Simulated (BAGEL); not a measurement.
# HF/STO-3G (density fitting with qzvpp-jkfit) run of CHN (hydrogen cyanide)

Aim: the electronic atomisation energy of CHN (hydrogen cyanide) at HF/STO-3G (density fitting with qzvpp-jkfit), from 4 runs. 

The results are computed with BAGEL 1.2.2.

**Measured values to compare with.**

From NIST CCCBDB, for the gas: dipole moment 2.98 D.

The session ends by setting its results against them.

### 1 The system as given

The species is CHN (3 atoms), typed as a singlet with charge 0. As SMILES, `C#N`. The coordinates come from a PBE0-D4/def2-TZVP relaxation.

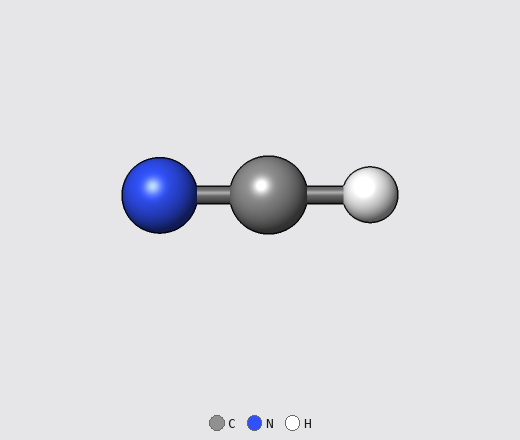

Viewed from a chosen angle; carbon grey, nitrogen blue, hydrogen white.

### 2 The energy at HF/STO-3G (density fitting with qzvpp-jkfit)

Input file hf.json:

```json
{ "bagel": [

{
  "title": "molecule",
  "basis": "sto-3g",
  "df_basis": "qzvpp-jkfit",
  "angstrom": true,
  "geometry": [
    { "atom": "C", "xyz": [   -0.005600,   -0.024400,   -0.005600 ] },
    { "atom": "N", "xyz": [    0.252000,    1.061000,    0.255200 ] },
    { "atom": "H", "xyz": [   -0.246400,   -1.036600,   -0.249500 ] }
  ]
},
{
  "title": "hf"
},
{
  "title": "print",
  "file": "orbitals.molden",
  "orbitals": true
}

]}
```

Started as:

```console
$ BAGEL_NUM_THREADS=1 BAGEL hf.json > hf.out
```

What it wrote:

```text
* using 1 threads per process

  ===============================================================
  ===============================================================

  *** Geometry ***

  { "atom" : "C", "xyz" : [     -0.010582,     -0.046109,     -0.010582 ] },
  { "atom" : "N", "xyz" : [      0.476211,      2.004999,      0.482258 ] },
  { "atom" : "H", "xyz" : [     -0.465629,     -1.958890,     -0.471487 ] },

  Number of auxiliary basis functions:      170

  Since a DF basis is specified, we compute 2- and 3-index integrals:
    o Being stored without compression. Storage requirement is 0.000 GB

  Number of basis functions:       11
  Number of electrons      :       14

    * METHOD: MOLECULE                             0.02

  *** RHF ***

  === Nuclear Repulsion ===
    24.0441685740

      * DIIS with orbital gradients will be used.

  === RHF iteration (sto-3g) ===
      0        -91.58512822          0.05866573           0.00
      1        -91.61103265          0.05123038           0.00
      2        -91.67458146          0.00295226           0.00
      3        -91.67524997          0.00056786           0.00
      4        -91.67527376          0.00005655           0.00
      5        -91.67527409          0.00000483           0.00
      6        -91.67527409          0.00000039           0.00
      7        -91.67527409          0.00000005           0.00
      8        -91.67527409          0.00000001           0.00
    * SCF iteration converged.

    * Permanent dipole moment:
           (    0.217489,     0.915445,     0.220233) a.u.

    * METHOD: HF                                   0.03

    * METHOD: PRINT                                0.00

  ===============================================================
```

It took 0.22 s on 1 thread of Arm Neoverse V2, shared host.

### 3 The C atom at the same level

Input file job.json:

```json
{ "bagel": [

{
  "title": "molecule",
  "basis": "sto-3g",
  "df_basis": "qzvpp-jkfit",
  "angstrom": true,
  "geometry": [
    { "atom": "C", "xyz": [       0.000000,       0.000000,       0.000000 ] }
  ]
},

{ "title": "uhf", "nopen": 2 },

{ "title": "print", "file": "orbitals.molden", "orbitals": true }

]}
```

Run the same way, it converges to -37.19852 Eh (log not shown).

### 4 The H atom, same level

Input file calc.json:

```json
{ "bagel": [

{
  "title": "molecule",
  "basis": "sto-3g",
  "df_basis": "qzvpp-jkfit",
  "angstrom": "true",
  "geometry": [
    { "atom": "H", "xyz": [       0.000000,       0.000000,       0.000000 ] }
  ]
},

{
  "title": "uhf",
  "nopen": 1
},

{
  "title": "print",
  "file": "orbitals.molden",
  "orbitals": "true"
}

]}
```

Run the same way, it converges to -0.46658 Eh (log not shown).

### 5 The N atom, same level

Input file calc.json:

```json
{ "bagel": [

{
  "title": "molecule",
  "basis": "sto-3g",
  "df_basis": "qzvpp-jkfit",
  "angstrom": "true",
  "geometry": [
    { "atom": "N", "xyz": [    0.000000,    0.000000,    0.000000 ] }
  ]
},
{ "title": "uhf", "nopen": 3 },
{ "title": "print", "file": "orbitals.molden", "orbitals": "true" }

]}
```

Run the same way, it converges to -53.71912 Eh (log not shown).

### 6 Summary of results

Level: HF/STO-3G (density fitting with qzvpp-jkfit).

```
                     quantity         value
       molecule: total energy  -91.67527 Eh
      molecule: dipole moment        2.46 D
        molecule: HOMO energy     -12.13 eV
        molecule: LUMO energy       9.60 eV
      molecule: HOMO–LUMO gap      21.73 eV
         C atom: total energy  -37.19852 Eh
        C atom: dipole moment        0.00 D
                 C atom: ⟨S²⟩         2.000
         H atom: total energy   -0.46658 Eh
        H atom: dipole moment        0.00 D
                 H atom: ⟨S²⟩         0.750
         N atom: total energy  -53.71912 Eh
        N atom: dipole moment        0.00 D
                 N atom: ⟨S²⟩         3.750
electronic atomisation energy      7.920 eV
```

In words: Taking the molecule apart into free atoms costs 7.92 eV (183 kcal/mol), before zero-point energy and without spin-orbit coupling. Hartree–Fock lacks the correlation of the bonding pairs, which as a rule makes this value much too low; in minimal bases other errors can mask that. At HF/STO-3G: Experiment gives 2.98 D for the dipole moment (NIST CCCBDB), so the computed value is 0.52 D (18 %) too low.
